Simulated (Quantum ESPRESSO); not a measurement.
# Zone-centre vibrations of AlN

AlN (space group F4̄3m, No. 216), a = 4.333 Å. The modes were computed with LDA in Quantum ESPRESSO, at the computed lattice constants. Each line is drawn with a width of 10 cm⁻¹, chosen for the plot; the lines are those of transverse modes, and the longitudinal ones of polar modes lie higher.

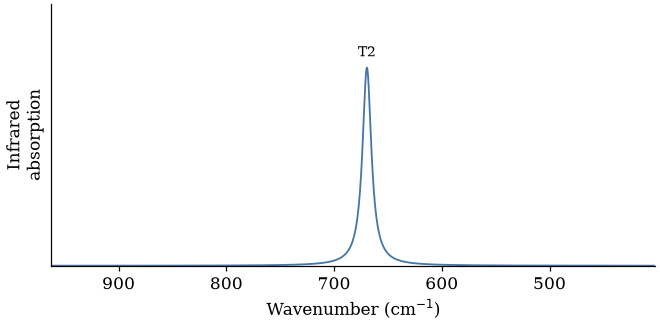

With two atoms in the primitive cell there are 3 optical modes. The two transverse ones lie at 669.5 cm⁻¹; the longitudinal one is lifted by its electric field.

AlN normally takes another structure (P6₃mc).

Wall times in the study that this comes from, which may hold more runs than are used here (LDA, AlN, 2 atoms, k-mesh 12×12×12, cutoff 92 Ry), on shared hosts:

| program | run | q-mesh | hardware | wall time |
| --- | --- | --- | --- | --- |
| Quantum ESPRESSO's pw.x | SCF | – | 4 MPI ranks of Arm Neoverse V1 | 7.8 s |
| Quantum ESPRESSO's ph.x | phonons by linear response | 4×4×4 | 4 MPI ranks of Arm Neoverse V1 | 47 min |
| Quantum ESPRESSO's dynmat.x | zone-centre modes, IR and Raman | – | 1 thread of Arm Neoverse V1 | 0.46 s |

Each time is that of one step. Some steps read the files of earlier runs, which need not all be listed here.

[This study's Quantum ESPRESSO runs used version 7.5.]
